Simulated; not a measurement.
# LiPb: symmetry broken, then relaxed and further scans, part 2 of 3

This session takes LiPb and sets out to relax the cell, disturb the structure and relax it again and break the symmetry and see whether a relaxation comes back.

DFT r2SCAN, scalar-relativistic, plane waves, PAW.

### 5 The undisturbed cell

The input, input.yaml:

```yaml
crystal:
  lattice:
    - [2.5065709168, 1.4471693936, 2.0465278848]
    - [-2.5065709168, 1.4471693936, 2.0465278848]
    - [0.0, -5.7886775743, 4.0930557696]
  atoms:
    - { symbol: Li, position: [0.5, 0.5, 0.25] }
    - { symbol: Li, position: [0.5, 0.5, 0.75] }
    - { symbol: Pb, position: [0.0, 0.0, 0.0] }
    - { symbol: Pb, position: [0.0, 0.0, 0.5] }
basis:
  ecutwfc: 500
kpoints:
  mp_grid: { grid: [10, 10, 6] }
hamiltonian:
  xc: r2scan
scf:
  occupations: { method: gaussian, width: 0.15 }
output:
  forces: true
  stress: true
  eigenvalues: true
  write_density: true
  write_potential: true
  elf: true
  volumetric_format: npy
```

Launch:

```sh
dft run input.yaml --threads 1 --pin off --max-ram 2560MiB --backend cpu --events-out ev --progress --plain --runs-dir out
```

Log:

```text
Warning: 24 symmetry operations that the atoms keep within the bar at which the run's group was sought (crystal.symmetry.tolerance 1.0e-5, or twice it) were not taken beside the 8 unitary ones that the detection took (of a slab, those that keep its plane). If the more symmetric cell is meant, write the vectors of crystal.lattice to more decimals, or, with the positions in fractional coordinates, give it by lengths and angles (which lays the cell in the standard orientation, to which the deck's other Cartesian keys then refer), with the lengths that are meant to be equal typed equal, the angles likewise, and each angle that the symmetry fixes typed at its exact value (of a frozen-density pass: in the run whose state it reads). The detection then takes those 24 too, where the atoms keep them as a group. The lattice (crystal.lattice as typed, or as saved on a frozen-density pass laid at its state's geometry) misses each of them by more than the tolerance, the farthest off changing a squared length by the fraction 7.3e-5. The run does not impose them: its cell is that one, or, where this deck is also told that its lattice was moved onto its group, that cell laid onto the operations that were taken. If the cell is strained on purpose, what lies past the tolerance is rightly left out.
Warning: RAYON_NUM_THREADS=1 ignored (pool sized by the plan → 1); use --threads N
Engine: dft, aarch64-unknown-linux-gnu
Pseudopotentials: kind: paw
Pseudopotential: Li, paw, valence charge 3, recommended cutoff 500 eV (meta_gga), Li.paw
Pseudopotential: Pb, paw, valence charge 14, recommended cutoff 500 eV (meta_gga), Pb.paw
Functional definition: r2SCAN
  parameter k0 = 0.174
  parameter k1 = 0.065
  parameter a1 = 4.9479
  exchange = r2scan_x(k0 = k0, k1 = k1, a1 = a1)
  correlation = r2scan_c
Crystal: 4 atoms, lattice volume = 89.084 Å³
Basis set: ecut = 500 eV, 2281 PW (Γ), exchange–correlation on 108×108×216 points (64 copies of the dense FFT grid, shifted against one another)
Bands: 21, of which v1, the nominal top of the filled ones, is band 17 counted from 1 (16 counted from 0)
Symmetry: 8 space group operations
Space group: R-3m (ITA 166), of the structure as read, at distance tolerance 4.5e-5 Å
k-points: 172 of 600
Non-local potential: Li, projectors of the file, l = 0: 3, l = 1: 2, l = 2: 1
Non-local potential: Pb, projectors of the file, l = 0: 2, l = 1: 2, l = 2: 2, l = 3: 2
PAW form: soft (Blöchl's): semilocal exchange-correlation on the pseudo side does not see the compensation charge
PAW frozen core: Pb, regenerated for the run's functional (the file was generated under x = pbe(κ = 0.804, μ = 0.2195149727645171), c = pbe(β = 0.06672455060314922))
PAW one-centre angular grid: Li, 302 points (default); XC on 327 of its mesh's 2665 points in the sphere
PAW one-centre angular grid: Pb, 590 points (default); XC on 160 Gauss nodes
Initial density: superposition of atomic densities (neutral atoms: chi_scale 0, normalization atom), corrected by the library's trained network
Initial wavefunctions: pseudopotential atomic-orbital guess
Functional: x = r2scan, c = r2scan; τ floored in thin density (d = 2e-4 eV/Å³)
SCF iter   1: F=—  HF=-24253.227731 eV  |F-HF|=—  |Δ(HF+E_count)|=         —  Δρ=6.32e-3  dr2=2.60e-2  dr2_τ=6.13e-3  ethr=1.77e-3  ⟨swp⟩=6.0  Hψ=18307  notcnv=0
preconditioner: auto → Kerker (q_TF=auto, 2.324 Å⁻¹)  [metal: Δε(μ)=0.024 eV  Ē_g=16.237 eV  σ=0.150 eV  W_gap=0.09  n_scr=16 (ndim 8)  ℏωp=21.5 eV  f_vac=0.000  D(μ)=1.08/eV (n_scr^D=2)]
SCF iter   2: F=—  HF=-24253.264644 eV  |F-HF|=—  |Δ(HF+E_count)|=   3.69e-2  Δρ=3.21e-3  dr2=9.81e-3  dr2_τ=1.53e-4  ethr=7.65e-5  ⟨swp⟩=2.0  Hψ=8532  notcnv=0  defer=30
SCF iter   3: F=—  HF=-24253.265283 eV  |F-HF|=—  |Δ(HF+E_count)|=   6.39e-4  Δρ=9.51e-4  dr2=1.91e-3  dr2_τ=1.92e-5  ethr=2.88e-5  ⟨swp⟩=3.0  Hψ=6208  notcnv=0  defer=30
SCF iter   4: F=—  HF=-24253.265553 eV  |F-HF|=—  |Δ(HF+E_count)|=   2.70e-4  Δρ=3.87e-4  dr2=2.20e-4  dr2_τ=1.27e-6  ethr=5.61e-6  ⟨swp⟩=3.0  Hψ=6529  notcnv=0  defer=30
SCF iter   5: F=—  HF=-24253.265604 eV  |F-HF|=—  |Δ(HF+E_count)|=   5.12e-5  Δρ=8.77e-5  dr2=7.72e-6  dr2_τ=1.97e-7  ethr=6.47e-7  ⟨swp⟩=2.8  Hψ=6585  notcnv=0  defer=30
SCF iter   6: F=—  HF=-24253.265611 eV  |F-HF|=—  |Δ(HF+E_count)|=   6.88e-6  Δρ=9.87e-6  dr2=9.27e-8  dr2_τ=1.71e-9  ethr=2.94e-10  ⟨swp⟩=11.2  Hψ=32136  notcnv=0
SCF iter   7: F=-24253.265611 eV  HF=-24253.265611 eV  |F-HF|=5.03e-9  |Δ(HF+E_count)|=   1.22e-7  Δρ=2.75e-6  dr2=1.02e-8  dr2_τ=1.37e-10  ethr=2.73e-10  ⟨swp⟩=6.3  Hψ=23743  notcnv=0
SCF 1 converged in 7 iterations: F = -24253.265611 eV  dr2 = 1.02e-8
SCF converged after 7 iterations
Free energy (F): -24253.265611 eV
Harris-Foulkes:  -24253.265611 eV  (|F-HF|=5.03e-9)
Internal energy: -24253.253321 eV  (E = F + TS)
E sigma→0 (E₀):  -24253.259466 eV
Entropy (-TS):   -0.012290 eV (-3.072 meV/atom)
Fermi energy:    8.136075 eV
--- Per-component energies (eV) ---
  E_band       = -310.923989
  E_kinetic    = 623.075329
  E_local      = -2503.027873  (includes V_loc(G=0)·N_el)
  E_nonlocal   = 633.926021
  E_hartree    = 978.435695
  E_xc         = -435.860897
  E_vxc        = -319.629030  (∫ρ·V_xc dr)
  E_paw        = -20915.323189  (= ΣΔE_a)
  E_vpaw       = -726.043898  (= ΣTr[D̂ρ^β])
  E_aug_tail   = -0.000158  (compensation charges beyond the density's cutoff)
  E_vtau       = 23.900702  (kinetic-family band-sum trace: ∫τ·v_τ [+ j·A + Jᵃ·Aᵃ] dr)
  E_ewald      = -2636.409253
  E_core_change = 1.931005  (= ΣΔE_core)
  E_smearing   = -0.012290  (= −TS)
  E_closure    = 0.000000  (closes the sum)
  Σ components = -24253.265611   (vs F -24253.265611, Δ=0.00e0)
--- Forces (eV/Å), atoms counted from 1 ---
  atom   1  Li     0.00000000     0.00000000     0.00000000
  atom   2  Li     0.00000000     0.00000000     0.00000000
  atom   3  Pb     0.00000000     0.00000000     0.00000000
  atom   4  Pb     0.00000000     0.00000000    -0.00000000
  max |Σ_I F_I| component: 4.89e-29 eV/Å
--- Stress (GPa, compression-positive) ---
       -0.003554       0.000000       0.000000
        0.000000      -0.283320       0.197727
        0.000000       0.197727      -0.142076
  P = ⅓ Tr σ = -0.1430 GPa (-1.430 kbar)
--- Band table (eV; the first three rows and the last of 172) ---
  k-point 0: bands = ["-40.2615", "-40.2603", "-9.4051", "-9.4000", "-9.3839", "-9.2260", "-9.2260", "-9.1743", "-9.1423", "-9.1423", "-9.1387", "-9.1313", "-2.9131", "-1.2697", "3.9059", "10.5714", "10.5717", "10.5718", "12.9186", "12.9187", "14.2933"]
  k-point 1: bands = ["-40.2614", "-40.2604", "-9.3989", "-9.3894", "-9.3850", "-9.2205", "-9.2205", "-9.1895", "-9.1480", "-9.1480", "-9.1382", "-9.1318", "-2.8391", "-1.4457", "4.2747", "9.7194", "10.6712", "10.6714", "12.6214", "12.6215", "14.4350"]
  k-point 2: bands = ["-40.2612", "-40.2606", "-9.3960", "-9.3879", "-9.3466", "-9.2312", "-9.2053", "-9.2053", "-9.1635", "-9.1635", "-9.1369", "-9.1332", "-2.6208", "-1.8459", "5.2457", "8.1590", "10.9641", "10.9643", "12.0218", "12.0220", "14.5101"]
  k-point 171: bands = ["-40.2587", "-40.2587", "-9.3271", "-9.3271", "-9.2709", "-9.2709", "-9.2709", "-9.2709", "-9.1431", "-9.1431", "-9.0023", "-9.0023", "1.1985", "1.1985", "6.0175", "6.0175", "6.0177", "6.0177", "10.4262", "10.4262", "10.8342"]
```

Run time: 74 s. Hardware: 1 thread of Arm Neoverse V1, shared host; peak memory 0.72 GiB.

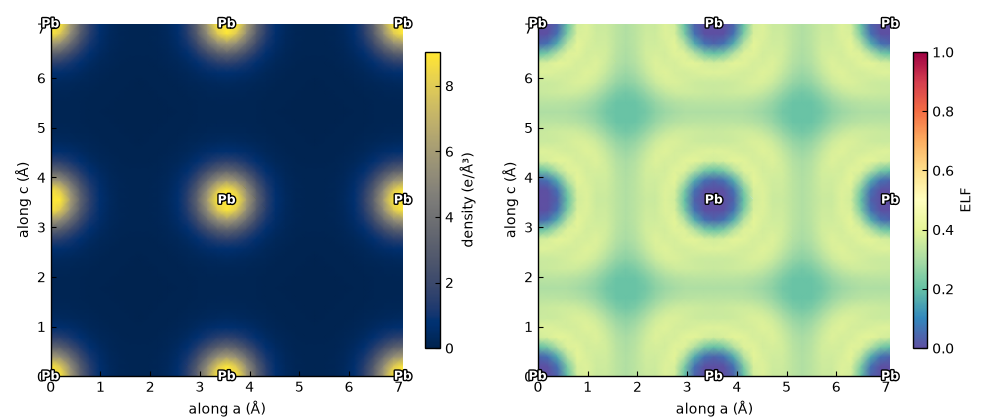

Density (left) and ELF (right) in a lattice plane of the grid's cell (edges 3.54 and 7.09 Å, at 0.000 of the third edge), which holds Pb. Only atoms in the plane are labelled; the density scale stops at 9.03 e/Å³. Both are smooth fields of the valence electrons: close to the nuclei they are not physical.

The cell is repeated 2 times, 4 atoms in all. The reference gives a free energy of -24253.2656 eV, pressure -0.14 GPa, largest force 0.000 eV/Å and gap on the mesh none (metal).

### 6 Breaking the symmetry

A zone-boundary wave of random shape, sigma 0.25 Å. Displacements in the unstrained cell, with the mean shift removed:

```tsv
atom	ux (Å)	uy (Å)	uz (Å)
Li1	0.226	0.023	-0.359
Li2	-0.226	-0.023	0.359
Pb3	0.137	0.173	-0.322
Pb4	-0.137	-0.173	0.322
```

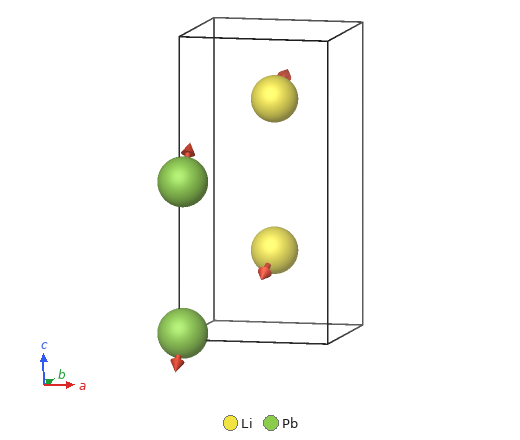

The displacements as arrows, enlarged. Each atom of the cell is drawn once.

### 7 The disturbed cell, one point

The input, input.yaml:

```yaml
crystal:
  lattice:
    - [2.5065709168, 1.4471693936, 2.0465278848]
    - [-2.5065709168, 1.4471693936, 2.0465278848]
    - [0.0, -5.7886775743, 4.0930557696]
  atoms:
    - { symbol: Li, position: [0.4892195593, 0.3991566789, 0.218152097] }
    - { symbol: Li, position: [0.5107804407, 0.6008433211, 0.781847903] }
    - { symbol: Pb, position: [-0.0052619839, -0.0599851684, -0.0461618082] }
    - { symbol: Pb, position: [0.0052619839, 0.0599851684, 0.5461618082] }
basis:
  ecutwfc: 500
kpoints:
  mp_grid: { grid: [10, 10, 6] }
hamiltonian:
  xc: r2scan
scf:
  occupations: { method: gaussian, width: 0.15 }
output:
  forces: true
  stress: true
  eigenvalues: true
```

Launch:

```sh
dft run input.yaml --threads 1 --pin off --max-ram 2560MiB --backend cpu --events-out ev --progress --plain --runs-dir out
```

Log, shortened:

```text
Warning: RAYON_NUM_THREADS=1 ignored (pool sized by the plan → 1); use --threads N
[...]
Pseudopotentials: kind: paw
Pseudopotential: Li, paw, valence charge 3, recommended cutoff 500 eV (meta_gga), Li.paw
Pseudopotential: Pb, paw, valence charge 14, recommended cutoff 500 eV (meta_gga), Pb.paw
Functional definition: r2SCAN
[...]
Crystal: 4 atoms, lattice volume = 89.084 Å³
[...]
  atom   1  Li    -0.05179422    -0.06648458     0.14106824
  atom   2  Li     0.72569554     0.22574724    -1.47899027
  atom   3  Pb    -0.57027426    -1.40909013     2.07739361
  atom   4  Pb    -0.10356864     1.24985319    -0.73959612
[...]
--- Stress (GPa, compression-positive) ---
        2.863256       1.570234       0.497144
        1.570234       4.413457      -2.046621
        0.497144      -2.046621       6.374068
  P = ⅓ Tr σ = 4.5503 GPa (45.503 kbar)
--- Band table (eV; the first three rows and the last of 304) ---
[... band rows left out ...]
[...]
```

It took 2.6 min on 1 thread of Arm Neoverse V1, shared host; peak memory 0.89 GiB.

### 8 Zero of the scan

The input, input.yaml:

```yaml
crystal:
  lattice:
    - [2.5065709168, 1.4471693936, 2.0465278848]
    - [-2.5065709168, 1.4471693936, 2.0465278848]
    - [0.0, -2.8943387872, 2.0465278848]
  atoms:
    - { symbol: Li, position: [0.5, 0.5, 0.5] }
    - { symbol: Pb, position: [0.0, 0.0, 0.0] }
basis:
  ecutwfc: 500
kpoints:
  mp_grid: { grid: [10, 10, 10] }
hamiltonian:
  xc: r2scan
scf:
  occupations: { method: gaussian, width: 0.15 }
output:
  forces: true
  stress: true
  eigenvalues: true
  write_density: true
  write_potential: true
  elf: true
  volumetric_format: npy
```

Launch:

```sh
dft run input.yaml --threads 1 --pin off --max-ram 2560MiB --backend cpu --events-out ev --progress --plain --runs-dir out
```

Log:

```text
Warning: 36 symmetry operations that the atoms keep within the bar at which the run's group was sought (crystal.symmetry.tolerance 1.0e-5, or twice it) were not taken beside the 12 unitary ones that the detection took (of a slab, those that keep its plane). If the more symmetric cell is meant, write the vectors of crystal.lattice to more decimals, or, with the positions in fractional coordinates, give it by lengths and angles (which lays the cell in the standard orientation, to which the deck's other Cartesian keys then refer), with the lengths that are meant to be equal typed equal, the angles likewise, and each angle that the symmetry fixes typed at its exact value (of a frozen-density pass: in the run whose state it reads). The detection then takes those 36 too, where the atoms keep them as a group. The lattice (crystal.lattice as typed, or as saved on a frozen-density pass laid at its state's geometry) misses each of them by more than the tolerance, the farthest off changing a squared length by the fraction 7.3e-5. The run does not impose them: its cell is that one, or, where this deck is also told that its lattice was moved onto its group, that cell laid onto the operations that were taken. If the cell is strained on purpose, what lies past the tolerance is rightly left out.
Warning: RAYON_NUM_THREADS=1 ignored (pool sized by the plan → 1); use --threads N
Engine: dft, aarch64-unknown-linux-gnu
Pseudopotentials: kind: paw
Pseudopotential: Li, paw, valence charge 3, recommended cutoff 500 eV (meta_gga), Li.paw
Pseudopotential: Pb, paw, valence charge 14, recommended cutoff 500 eV (meta_gga), Pb.paw
Functional definition: r2SCAN
  parameter k0 = 0.174
  parameter k1 = 0.065
  parameter a1 = 4.9479
  exchange = r2scan_x(k0 = k0, k1 = k1, a1 = a1)
  correlation = r2scan_c
Crystal: 2 atoms, lattice volume = 44.542 Å³
Basis set: ecut = 500 eV, 1141 PW (Γ), exchange–correlation on 108×108×108 points (64 copies of the dense FFT grid, shifted against one another)
Bands: 13, of which v1, the nominal top of the filled ones, is band 9 counted from 1 (8 counted from 0)
Symmetry: 12 space group operations
Space group: R-3m (ITA 166), of the structure as read, at distance tolerance 3.5e-5 Å
k-points: 116 of 1000
Non-local potential: Li, projectors of the file, l = 0: 3, l = 1: 2, l = 2: 1
Non-local potential: Pb, projectors of the file, l = 0: 2, l = 1: 2, l = 2: 2, l = 3: 2
PAW form: soft (Blöchl's): semilocal exchange-correlation on the pseudo side does not see the compensation charge
PAW frozen core: Pb, regenerated for the run's functional (the file was generated under x = pbe(κ = 0.804, μ = 0.2195149727645171), c = pbe(β = 0.06672455060314922))
PAW one-centre angular grid: Li, 302 points (default); XC on 327 of its mesh's 2665 points in the sphere
PAW one-centre angular grid: Pb, 590 points (default); XC on 160 Gauss nodes
Initial density: superposition of atomic densities (neutral atoms: chi_scale 0, normalization atom), corrected by the library's trained network
Initial wavefunctions: pseudopotential atomic-orbital guess
Functional: x = r2scan, c = r2scan; τ floored in thin density (d = 2e-4 eV/Å³)
SCF iter   1: F=—  HF=-12126.618566 eV  |F-HF|=—  |Δ(HF+E_count)|=         —  Δρ=6.21e-3  dr2=1.28e-2  dr2_τ=3.00e-3  ethr=1.77e-3  ⟨swp⟩=5.7  Hψ=8883  notcnv=0
preconditioner: auto → none  [metal: Δε(μ)=0.041 eV  Ē_g=18.850 eV  σ=0.150 eV  W_gap=0.15  n_scr=6 (ndim 8)  ℏωp=21.5 eV  f_vac=0.000  D(μ)=0.52/eV (n_scr^D=0)  sad-step TF]
SCF iter   2: F=—  HF=-12126.636892 eV  |F-HF|=—  |Δ(HF+E_count)|=   1.83e-2  Δρ=3.24e-3  dr2=4.81e-3  dr2_τ=7.70e-5  ethr=7.52e-5  ⟨swp⟩=2.0  Hψ=3889  notcnv=0  defer=47
SCF iter   3: F=—  HF=-12126.637347 eV  |F-HF|=—  |Δ(HF+E_count)|=   4.55e-4  Δρ=3.83e-4  dr2=6.42e-5  dr2_τ=1.01e-5  ethr=2.83e-5  ⟨swp⟩=2.2  Hψ=2288  notcnv=0  defer=47
SCF iter   4: F=—  HF=-12126.637410 eV  |F-HF|=—  |Δ(HF+E_count)|=   6.26e-5  Δρ=1.14e-4  dr2=8.29e-6  dr2_τ=1.80e-7  ethr=3.78e-7  ⟨swp⟩=2.9  Hψ=2450  notcnv=0  defer=47
SCF iter   5: F=—  HF=-12126.637422 eV  |F-HF|=—  |Δ(HF+E_count)|=   1.20e-5  Δρ=2.25e-5  dr2=3.22e-7  dr2_τ=8.72e-9  ethr=4.88e-8  ⟨swp⟩=2.1  Hψ=1860  notcnv=0  defer=47
SCF iter   6: F=-12126.637423 eV  HF=-12126.637423 eV  |F-HF|=2.42e-8  |Δ(HF+E_count)|=   1.04e-6  Δρ=8.25e-6  dr2=3.02e-8  dr2_τ=4.38e-10  ethr=5.88e-10  ⟨swp⟩=12.2  Hψ=11073  notcnv=0
SCF 1 converged in 6 iterations: F = -12126.637423 eV  dr2 = 3.02e-8
  Residual-converged pass: ⟨swp⟩=1.0  Hψ=1973  notcnv=0  max |occ|·‖R‖ = 7.0e-9 eV (tolerance 1.0e-8 eV)  dr2=3.02e-8  dr2_τ=4.38e-10  dr2_onsite=7.91e-9  max |Δocc| = 2.8e-10
SCF converged after 6 iterations
Free energy (F): -12126.637423 eV
Harris-Foulkes:  -12126.637423 eV  (|F-HF|=2.42e-8)
Internal energy: -12126.631651 eV  (E = F + TS)
E sigma→0 (E₀):  -12126.634537 eV
Entropy (-TS):   -0.005772 eV (-2.886 meV/atom)
Fermi energy:    8.112769 eV
--- Per-component energies (eV) ---
  E_band       = -155.488900
  E_kinetic    = 311.531498
  E_local      = -1251.500776  (includes V_loc(G=0)·N_el)
  E_nonlocal   = 316.964743
  E_hartree    = 489.210593
  E_xc         = -217.923642
  E_vxc        = -159.805229  (∫ρ·V_xc dr)
  E_paw        = -10457.674864  (= ΣΔE_a)
  E_vpaw       = -363.043697  (= ΣTr[D̂ρ^β])
  E_aug_tail   = -0.000079  (compensation charges beyond the density's cutoff)
  E_vtau       = 11.949508  (kinetic-family band-sum trace: ∫τ·v_τ [+ j·A + Jᵃ·Aᵃ] dr)
  E_ewald      = -1318.204627
  E_core_change = 0.965502  (= ΣΔE_core)
  E_smearing   = -0.005772  (= −TS)
  E_closure    = 0.000000  (closes the sum)
  Σ components = -12126.637423   (vs F -12126.637423, Δ=0.00e0)
--- Forces (eV/Å), atoms counted from 1 ---
  atom   1  Li    -0.00000000     0.00000000     0.00000000
  atom   2  Pb    -0.00000000    -0.00000000    -0.00000000
  max |Σ_I F_I| component: 8.55e-31 eV/Å
--- Stress (GPa, compression-positive) ---
       -0.205817       0.000000       0.000000
        0.000000      -0.205817      -0.000000
        0.000000       0.000000      -0.204793
  P = ⅓ Tr σ = -0.2055 GPa (-2.055 kbar)
--- Band table (eV; the first three rows and the last of 116) ---
  k-point 0: bands = ["-40.2615", "-9.4044", "-9.4044", "-9.1431", "-9.1431", "-9.1431", "-2.9138", "10.5709", "10.5712", "10.5712", "14.2935", "14.9119", "14.9119"]
  k-point 1: bands = ["-40.2614", "-9.4029", "-9.3821", "-9.1511", "-9.1511", "-9.1423", "-2.8074", "9.4275", "10.7142", "10.7144", "14.4503", "15.0048", "16.1184"]
  k-point 2: bands = ["-40.2611", "-9.3989", "-9.3238", "-9.1722", "-9.1722", "-9.1405", "-2.4968", "7.5204", "11.1307", "11.1309", "14.5339", "15.2841", "18.5242"]
  k-point 115: bands = ["-40.2582", "-9.3266", "-9.3266", "-9.3266", "-9.0043", "-9.0043", "2.2592", "7.3968", "7.3968", "7.3971", "10.9908", "10.9908", "10.9911"]
```

Wall time 14 s (1 thread of Arm Neoverse V1, shared host); peak memory 0.43 GiB.

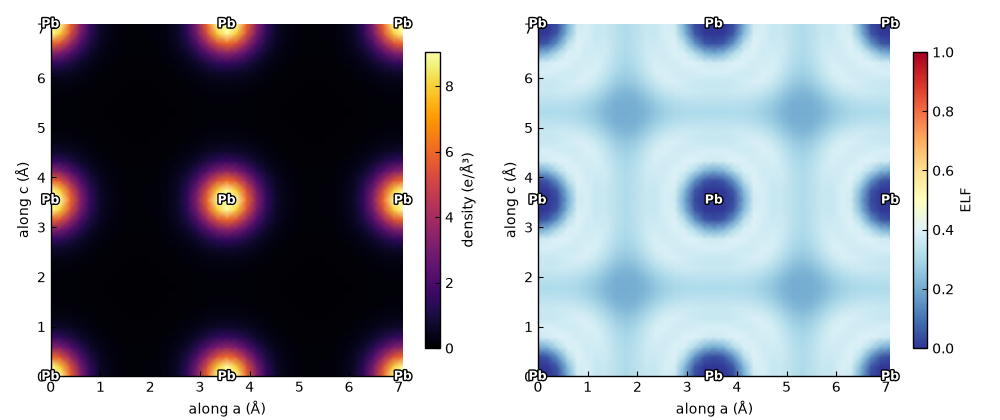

Density (left) and ELF (right) in a lattice plane of the grid's cell (edges 3.54 and 3.54 Å, at 0.000 of the third edge), which holds Pb. Only atoms in the plane are labelled; the density scale stops at 9.04 e/Å³. Both are smooth fields of the valence electrons: close to the nuclei they are not physical.

The reference gives a free energy of -12126.6374 eV, pressure -0.21 GPa, largest force 0.000 eV/Å and gap on the mesh none (metal).

### 9 A run with other settings

input.yaml: that of step 8 with these lines changed.

```diff
@@ -15,10 +15,7 @@
 scf:
-  occupations: { method: gaussian, width: 0.15 }
+  occupations: { method: gaussian, width: 1.0 }
+  max_iter: 100
 output:
   forces: true
+  eigenvalues: true
   stress: true
-  eigenvalues: true
-  write_density: true
-  write_potential: true
-  elf: true
-  volumetric_format: npy
```

Launch:

```sh
dft run input.yaml --threads 1 --pin off --max-ram 2560MiB --backend cpu --events-out ev --progress --plain --runs-dir out
```

Log, shortened:

```text
Warning: 36 symmetry operations that the atoms keep within the bar at which the run's group was sought (crystal.symmetry.tolerance 1.0e-5, or twice it) were not taken beside the 12 unitary ones that the detection took (of a slab, those that keep its plane). If the more symmetric cell is [...]
Warning: RAYON_NUM_THREADS=1 ignored (pool sized by the plan → 1); use --threads N
band count auto-derived: 14 (N_el = 17.0; filled up to band 9; 13 by the electrons, moments and atoms)
[...]
Pseudopotentials: kind: paw
Pseudopotential: Li, paw, valence charge 3, recommended cutoff 500 eV (meta_gga), Li.paw
[...]
Entropy (-TS):   -0.333046 eV (-166.523 meV/atom)
Fermi energy:    8.168872 eV
[...]
--- Forces (eV/Å), atoms counted from 1 ---
  atom   1  Li    -0.00000000    -0.00000000     0.00000000
  atom   2  Pb    -0.00000000     0.00000000    -0.00000000
[...]
--- Stress (GPa, compression-positive) ---
        0.463428       0.000000       0.000000
        0.000000       0.463428      -0.000000
        0.000000       0.000000       0.464588
  P = ⅓ Tr σ = 0.4638 GPa (4.638 kbar)
--- Band table (eV; the first three rows and the last of 116) ---
  k-point 0: bands = ["-40.2579", "-9.3951", "-9.3951", "-9.1335", "-9.1335", "-9.1335", "-2.9090", "10.5690", "10.5693", "10.5693", "14.2950", "14.9176", "14.9176", "21.9572"]
[...]
```

Wall time 13 s (1 thread of Arm Neoverse V1, shared host); peak memory 0.43 GiB.

### 10 Can this result be trusted?

The run converged and reported no error, with warnings (near symmetry operations not taken). Its log warns: «36 symmetry operations that the atoms keep within the bar at which the run's group was sought (crystal.symmetry.tolerance 1.0e-5 ...»

Look at the input: scf.occupations.width is 1.0. The width is far wider than usual, so occupations near the Fermi level are blurred and the entropy term grows.

The way back: set scf.occupations.width to 0.15.

```tsv
run	ending	energy change	pressure (GPa)	gap (eV)	force (eV/Å)	cycles	time
step 8	converged	0	-0.2	0.00	0.00	6	14 s
altered	converged	+4.8 meV/atom (σ→0)	0.5	0.00	0.00	6	13 s
```

Changing the smearing moves the energy by +4.8 meV/atom (σ→0 values), and the pressure goes from -0.2 to 0.5 GPa.

### 11 Breaking the symmetry

Cell sheared at random, sigma 0.03, atoms nudged by 0.01 Å. Displacements in the unstrained cell, with the mean shift removed:

```tsv
atom	ux (Å)	uy (Å)	uz (Å)
Li1	0.008	0.012	-0.003
Pb2	-0.008	-0.012	0.003
```

Strain (xx, yy, zz, yz, xz, xy; engineering shear): (-0.0251, 0.0247, 0.0004, 0.0053, 0.0233, 0.0604).

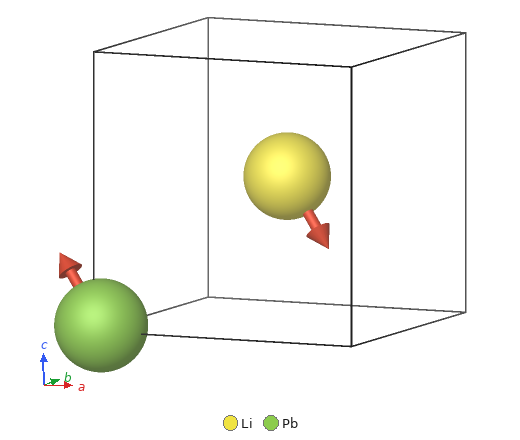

The displacements as arrows, enlarged. Each atom of the cell is drawn once.

(Continued in part 3 of 3.)
